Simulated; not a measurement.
**Run report: Gd2Bi4IO8, single-point calculation (part 1 of 2)**

Gd2Bi4IO8 (defect cell, 15 atoms in the cell), computed with DFT, PBEsol, plane waves, PAW, Ueff = 3 eV on Gd f, spin-polarised.

The structure derives from an entry of the Crystallography Open Database. Figures and captions count atoms from 1; the log counts them from 0 in places.

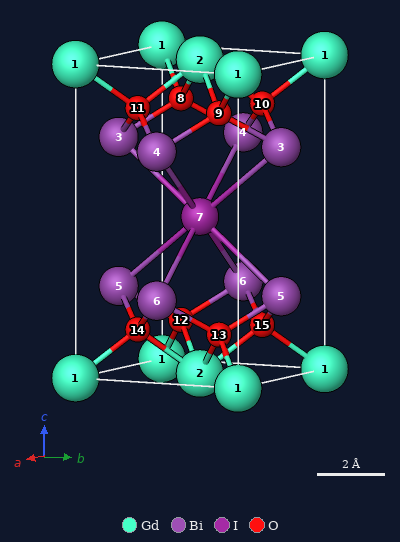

*The structure as given in the input (ball-and-stick view of the cell of the calculation, seen at an oblique angle; atoms are numbered from 1 in the order of the input). An atom can appear more than once, as a periodic image.*

**Input file**
```yaml
crystal:
  lattice:
    - [-3.9197241946, 3.9197241946, 0.0]
    - [-3.9197241946, -3.9197241946, 0.0]
    - [0.0, 0.0, 9.5178167099]
  atoms:
    - { symbol: Gd, position: [-0.0018362305, 0.9976438945, -0.0004101344], spin: 7.57 }
    - { symbol: Gd, position: [0.4981932945, 0.4974102283, -0.000269622], spin: 7.57 }
    - { symbol: Bi, position: [0.4984894001, -0.0025150533, 0.7369825772] }
    - { symbol: Bi, position: [-0.0015475086, 0.4975694533, 0.7370548177] }
    - { symbol: Bi, position: [0.4979954895, -0.0024479897, 0.2622536117] }
    - { symbol: Bi, position: [-0.0020011525, 0.4977406238, 0.2623984466] }
    - { symbol: I, position: [0.4979380344, 0.4969615703, 0.4996728611] }
    - { symbol: O, position: [0.2484081513, 0.2476121733, 0.8525020074] }
    - { symbol: O, position: [0.7483954442, 0.7472782408, 0.852477203] }
    - { symbol: O, position: [0.2484186208, 0.7477038234, 0.8523527933] }
    - { symbol: O, position: [0.7481890165, 0.2473815604, 0.8525138209] }
    - { symbol: O, position: [0.2481056987, 0.2473130083, 0.146993935] }
    - { symbol: O, position: [0.7481174974, 0.7477142778, 0.1468850401] }
    - { symbol: O, position: [0.7483165155, 0.2474914463, 0.146996135] }
    - { symbol: O, position: [0.2479432056, 0.7473319693, 0.1467721775] }
  host:
    lattice:
      - [3.9197241946, 0.0, 0.0]
      - [0.0, 3.9197241946, 0.0]
      - [0.0, 0.0, 9.5178167099]
    atoms:
      - { symbol: Gd, position: [0.0, 0.0, 0.0] }
      - { symbol: Bi, position: [0.5, 0.5, 0.7389245996] }
      - { symbol: Bi, position: [0.5, 0.5, 0.2610754004] }
      - { symbol: I, position: [0.0, 0.0, 0.5] }
      - { symbol: O, position: [0.5, 0.0, 0.8532770774] }
      - { symbol: O, position: [0.0, 0.5, 0.8532770774] }
      - { symbol: O, position: [0.5, 0.0, 0.1467229226] }
      - { symbol: O, position: [0.0, 0.5, 0.1467229226] }
basis:
  ecutwfc: 420
  xc_grid: 2
kpoints:
  mp_grid: { grid: [3, 3, 2], shift: [0.5, 0.5, 0.5] }
hamiltonian:
  xc: pbesol
  hubbard: { sites: [{ species: Gd, l: f, u_eff: 3.0 }], double_counting: fll }
scf:
  occupations: { method: gaussian, width: 0.02 }
  lower_state_search: "off"
output:
  forces: true
  eigenvalues: true
magnetization:
  spin_polarized: true
```

Machine: 8 threads of Intel Xeon (Granite Rapids), 32 GiB of memory available, shared host.

Launch command:
```bash
dft run input.yaml --threads 8 --pin off --max-ram 14336MiB --backend cpu --events-out ev --progress --plain --runs-dir out
```

**Output**
```
Gd: projections on atomic orbitals take those of the free atom [Kr 4d10] 4f7 5s2 5p6 5d1 6s2, of charge +0.00 (hamiltonian.pseudopotentials.projection_atoms); the dataset's partial waves leave at most 2.5e-4 of an orbital's norm unspanned inside its sphere
Bi: projections on atomic orbitals take those of the free atom [Xe 4f14] 5d10 6s2 6p3, of charge +0.00 (hamiltonian.pseudopotentials.projection_atoms); the dataset's partial waves leave at most 4.7e-5 of an orbital's norm unspanned inside its sphere
I: projections on atomic orbitals take those of the free atom [Kr] 4d10 5s2 5p5, of charge +0.00 (hamiltonian.pseudopotentials.projection_atoms); the dataset's partial waves leave at most 9.4e-6 of an orbital's norm unspanned inside its sphere
O: projections on atomic orbitals take those of the free atom [He] 2s2 2p4, of charge +0.00 (hamiltonian.pseudopotentials.projection_atoms); the dataset's partial waves leave at most 1.9e-8 of an orbital's norm unspanned inside its sphere
Engine: dft, x86_64-unknown-linux-gnu
Pseudopotentials: kind: paw
Pseudopotential: Gd, paw, valence charge 18, recommended cutoff 420 eV (normal), Gd.paw
Pseudopotential: Bi, paw, valence charge 15, recommended cutoff 420 eV (normal), Bi.paw
Pseudopotential: I, paw, valence charge 17, recommended cutoff 420 eV (normal), I.paw
Pseudopotential: O, paw, valence charge 6, recommended cutoff 420 eV (normal), O.paw
Functional definition: PBEsol
  exchange = pbesol_x
  correlation = pbesol_c
Crystal: 15 atoms, lattice volume = 292.468 Å³
Basis set: ecut = 420 eV, 5707 PW (Γ), exchange–correlation on 80×80×128 points (8 copies of the dense FFT grid, shifted against one another)
Bands: 106, of which v1, the nominal top of the filled ones, is band 81 counted from 1 (80 counted from 0)
Symmetry: 1 space group operations
Space group: P1 (ITA 1), of the structure as read, at distance tolerance 6.6e-5 Å
Magnetic group: BNS 1.1 (UNI 1), of the structure as read, at distance tolerance 6.6e-5 Å
k-points: 9 of 18 (time reversal used)
Non-local potential: Gd, projectors of the file, l = 0: 3, l = 1: 2, l = 2: 2, l = 3: 3
Non-local potential: Bi, projectors of the file, l = 0: 2, l = 1: 2, l = 2: 2, l = 3: 2
Non-local potential: I, projectors of the file, l = 0: 2, l = 1: 2, l = 2: 2, l = 3: 2
Non-local potential: O, projectors of the file, l = 0: 2, l = 1: 2, l = 2: 1
PAW form: soft (Blöchl's): semilocal exchange-correlation on the pseudo side does not see the compensation charge
PAW frozen core: Gd, regenerated for the run's functional, and the local potential with it (the file was generated under x = pbe(κ = 0.804, μ = 0.2195149727645171), c = pbe(β = 0.06672455060314922))
PAW frozen core: Bi, regenerated for the run's functional, and the local potential with it (the file was generated under x = pbe(κ = 0.804, μ = 0.2195149727645171), c = pbe(β = 0.06672455060314922))
PAW frozen core: I, regenerated for the run's functional, and the local potential with it (the file was generated under x = pbe(κ = 0.804, μ = 0.2195149727645171), c = pbe(β = 0.06672455060314922))
PAW frozen core: O, regenerated for the run's functional, and the local potential with it (the file was generated under x = pbe(κ = 0.804, μ = 0.2195149727645171), c = pbe(β = 0.06672455060314922))
PAW one-centre angular grid: Gd, 590 points (default); XC on 64 Gauss nodes
PAW one-centre angular grid: Bi, 590 points (default); XC on 64 Gauss nodes
PAW one-centre angular grid: I, 590 points (default); XC on 64 Gauss nodes
PAW one-centre angular grid: O, 110 points (default); XC on 64 Gauss nodes
Initial density: superposition of atomic densities (chi_scale 0.1, normalization cell, long waves kept (reshape's long-wave potential 0.18 eV rms))
Starting moments: Σ|m| = 15.14 μB on 2 of 15 sites
Initial wavefunctions: pseudopotential atomic-orbital guess
Functional: x = pbesol(κ = 0.804, μ = 0.12345679012345678), c = pbesol(β = 0.046)
SCF iter   1: F=—  HF=-79364.694792 eV  |F-HF|=—  |Δ(HF+E_count)|=         —  Δρ=3.07e-1 (↑1.27e-1 ↓3.07e-1)  dr2=9.28e2  dr2_m=2.91e1  M=4.631 μB ∫|m|=4.762 μB  β_m=0.30  ethr=3.10e-3  ⟨swp⟩=5.8  Hψ=6738  notcnv=0  defer=19
preconditioner: auto → Kerker (q_TF=auto, 2.470 Å⁻¹)  [metal: Δε(μ)=0.021 eV  Ē_g=15.492 eV  σ=0.020 eV  W_gap=0.50  n_scr=66 (ndim 8)  ℏωp=26.3 eV  f_vac=0.088  D(μ)=37.45/eV (n_scr^D=546)]
spin=Collinear: Kerker preconditioning applied to the charge; magnetization (m = ρ↑ − ρ↓) channel mixes plain (no charge-response kernel on spin).
SCF iter   2: F=—  HF=-79478.696874 eV  |F-HF|=—  |Δ(HF+E_count)|=    1.14e2  Δρ=4.27e-1 (↑4.27e-1 ↓2.08e-1)  dr2=1.39e3  dr2_m=3.77e1  M=0.713 μB ∫|m|=1.121 μB  β_m=0.30  ethr=3.10e-3  ⟨swp⟩=7.1  Hψ=5279  notcnv=0  defer=258
preconditioner: auto → Resta (q_TF=auto, 2.470 Å⁻¹)  ε∞=2.9  [insulator: Δε(μ)=0.022 eV  Ē_g=19.171 eV  σ=0.020 eV  W_gap=0.54  n_scr=66 (ndim 8)  ℏωp=26.3 eV  f_vac=0.080  D(μ)=22.93/eV (n_scr^D=270)  ε∞_Penn≈2.9]
spin=Collinear: Resta preconditioning applied to the charge; magnetization (m = ρ↑ − ρ↓) channel mixes plain (no charge-response kernel on spin).
SCF iter   3: F=—  HF=-79346.269797 eV  |F-HF|=—  |Δ(HF+E_count)|=    1.32e2  Δρ=1.94e-1 (↑1.44e-1 ↓1.94e-1)  dr2=8.95e0  dr2_m=7.56e1  M=14.111 μB ∫|m|=14.264 μB  β_m=1.00  ethr=3.10e-3  ⟨swp⟩=4.7  Hψ=5166  notcnv=0  defer=250
SCF iter   4: F=—  HF=-79328.938229 eV  |F-HF|=—  |Δ(HF+E_count)|=    1.73e1  Δρ=3.02e-2 (↑1.35e-2 ↓3.02e-2)  dr2=2.90e0  dr2_m=5.72e-1  M=14.111 μB ∫|m|=14.268 μB  β_m=1.00  ethr=3.10e-3  ⟨swp⟩=3.9  Hψ=4940  notcnv=0  defer=233
SCF iter   5: F=—  HF=-79339.495442 eV  |F-HF|=—  |Δ(HF+E_count)|=    1.06e1  Δρ=7.37e-3 (↑6.42e-3 ↓7.37e-3)  dr2=4.78e-1  dr2_m=6.36e-3  M=14.110 μB ∫|m|=14.185 μB  β_m=0.30  ethr=1.80e-3  ⟨swp⟩=3.1  Hψ=3379  notcnv=0  defer=233
Mixer restart at iter 5: flushing history
spin-set hold released at iteration 5 (site moments contracting): the magnetisation degrees of freedom join the quasi-Newton model from the next iteration; the mixer history was flushed
SCF iter   6: F=—  HF=-79345.770354 eV  |F-HF|=—  |Δ(HF+E_count)|=    6.27e0  Δρ=4.93e-3 (↑4.93e-3 ↓4.87e-3)  dr2=2.52e-1  dr2_m=1.01e-3  M=14.111 μB ∫|m|=14.186 μB  β_m=0.65  ethr=2.97e-4  ⟨swp⟩=2.8  Hψ=3796  notcnv=0  defer=233
SCF iter   7: F=—  HF=-79351.243488 eV  |F-HF|=—  |Δ(HF+E_count)|=    5.47e0  Δρ=2.15e-3 (↑2.15e-3 ↓1.11e-3)  dr2=1.58e-2  dr2_m=3.51e-3  M=14.111 μB ∫|m|=14.189 μB  β_m=0.70  ethr=1.57e-4  ⟨swp⟩=5.2  Hψ=5154  notcnv=0  defer=209
SCF iter   8: F=—  HF=-79351.244622 eV  |F-HF|=—  |Δ(HF+E_count)|=   1.13e-3  Δρ=5.60e-4 (↑4.01e-4 ↓5.60e-4)  dr2=3.29e-3  dr2_m=2.18e-4  M=14.111 μB ∫|m|=14.186 μB  β_m=0.76  ethr=9.81e-6  ⟨swp⟩=4.7  Hψ=3921  notcnv=0  defer=209
SCF iter   9: F=—  HF=-79351.245066 eV  |F-HF|=—  |Δ(HF+E_count)|=   4.44e-4  Δρ=4.44e-4 (↑4.44e-4 ↓2.47e-4)  dr2=1.59e-3  dr2_m=7.33e-5  M=14.111 μB ∫|m|=14.189 μB  β_m=0.71  ethr=2.05e-6  ⟨swp⟩=3.6  Hψ=3754  notcnv=0  defer=209
SCF iter  10: F=—  HF=-79351.245043 eV  |F-HF|=—  |Δ(HF+E_count)|=   2.26e-5  Δρ=2.20e-4 (↑2.20e-4 ↓1.01e-4)  dr2=3.46e-4  dr2_m=2.17e-5  M=14.111 μB ∫|m|=14.189 μB  β_m=0.86  ethr=9.90e-7  ⟨swp⟩=3.2  Hψ=2991  notcnv=0  defer=209
SCF iter  11: F=—  HF=-79351.245111 eV  |F-HF|=—  |Δ(HF+E_count)|=   6.80e-5  Δρ=1.50e-4 (↑1.50e-4 ↓1.50e-4)  dr2=2.97e-4  dr2_m=6.62e-7  M=14.111 μB ∫|m|=14.188 μB  β_m=0.69  ethr=2.15e-7  ⟨swp⟩=3.0  Hψ=3372  notcnv=0  defer=209
SCF iter  12: F=—  HF=-79351.245090 eV  |F-HF|=—  |Δ(HF+E_count)|=   2.12e-5  Δρ=1.66e-5 (↑1.66e-5 ↓1.58e-5)  dr2=4.64e-6  dr2_m=1.04e-8  M=14.111 μB ∫|m|=14.188 μB  β_m=0.83  ethr=1.85e-7  ⟨swp⟩=2.0  Hψ=2321  notcnv=0  defer=209
SCF iter  13: F=—  HF=-79351.245067 eV  |F-HF|=—  |Δ(HF+E_count)|=   2.29e-5  Δρ=6.61e-6 (↑6.32e-6 ↓6.61e-6)  dr2=6.65e-7  dr2_m=3.79e-9  M=14.111 μB ∫|m|=14.188 μB  β_m=0.92  ethr=2.88e-9  ⟨swp⟩=2.1  Hψ=3182  notcnv=0  defer=209
SCF iter  14: F=—  HF=-79351.245068 eV  |F-HF|=—  |Δ(HF+E_count)|=   7.27e-7  Δρ=1.12e-5 (↑1.12e-5 ↓1.11e-5)  dr2=1.47e-6  dr2_m=6.92e-10  M=14.111 μB ∫|m|=14.188 μB  β_m=0.68  ethr=4.13e-10  ⟨swp⟩=2.3  Hψ=3083  notcnv=0  defer=209
SCF iter  15: F=-79351.245067 eV  HF=-79351.245067 eV  |F-HF|=1.65e-8  |Δ(HF+E_count)|=   2.24e-7  Δρ=1.24e-6 (↑1.24e-6 ↓1.06e-6)  dr2=2.22e-8  dr2_m=1.26e-10  M=14.111 μB ∫|m|=14.188 μB  ethr=6.21e-11  ⟨swp⟩=15.2  Hψ=12291  notcnv=0
SCF 1 converged in 15 iterations: F = -79351.245067 eV  dr2 = 2.22e-8
  greatest PAW one-centre occupation: 0.999 electrons in one spin orbital (limit 2), on the I atom at site 6 (counted from 0), in its partial waves of l = 2
```

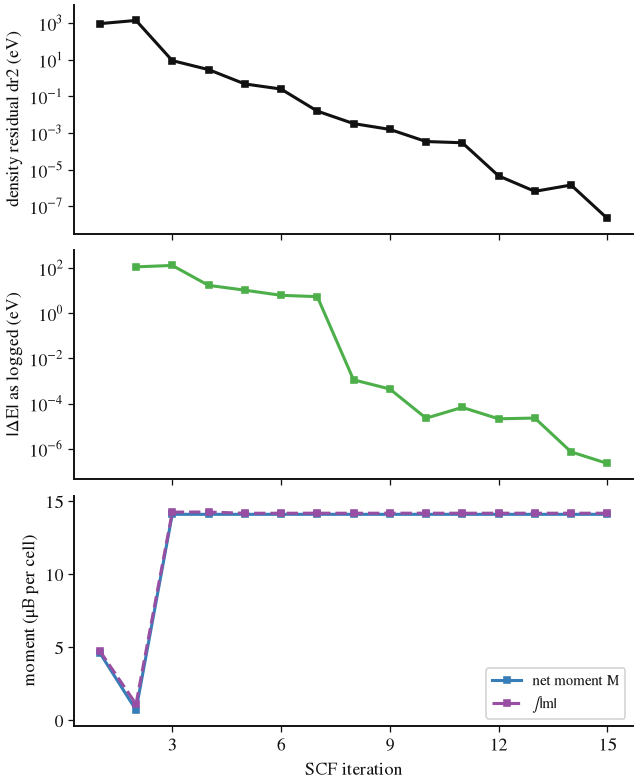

*Convergence of the self-consistent field: density residual dr2, size of the energy change and magnetic moment against the SCF iteration.*

The residual comes down, with one marked jump up, by a factor of about 2, at step 14. The net moment goes from 4.6 to 14.1 μB per cell, with excursions between 0.7 and 14.1 on the way.

```
SCF converged after 15 iterations
Magnetization: 14.1109 μB (87.5554 up, 73.4446 down)
Absolute magnetization: 14.1887 μB (∫|ρ↑−ρ↓|, with the PAW one-centre terms)
Spin contamination: 0.0142 ħ² per cell (⟨S²⟩ above its minimum at these occupations)
Per-site moments (μB) at R_I (Å): [(6.866334830070406, 0.9931063284266239), (6.866095131265057, 0.9932841841938184), (0.003987392045645421, 0.9264267443803176), (0.003992434299496401, 0.9264568596458588), (0.003972442868397336, 0.9259821216406926), (0.00398771933832437, 0.9265242715155914), (0.005620385192935826, 1.4739385197361763), (-0.003054901573838884, 0.9267117801104049), (-0.003055879111286474, 0.9264568596458588), (-0.003053471499025406, 0.9264780334282734), (-0.003052519698936209, 0.9264267443803176), (-0.0030593142659517056, 0.9259821216406926), (-0.0030369639851939587, 0.9266269793962719), (-0.003065993748600609, 0.9266522593257075), (-0.0030426344132279807, 0.9265242715155914)]
Free energy (F): -79351.245067 eV
Harris-Foulkes:  -79351.245067 eV  (|F-HF|=1.65e-8)
Internal energy: -79351.243065 eV  (E = F + TS)
E sigma→0 (E₀):  -79351.244066 eV
Entropy (-TS):   -0.002003 eV (-0.134 meV/atom)
Fermi energy:    10.389320 eV
```

The run behind this (15 atoms in its input) took 10 s of wall time on 8 threads of Intel Xeon 6975P-C (Granite Rapids). The machine was shared, and the program was a development build.
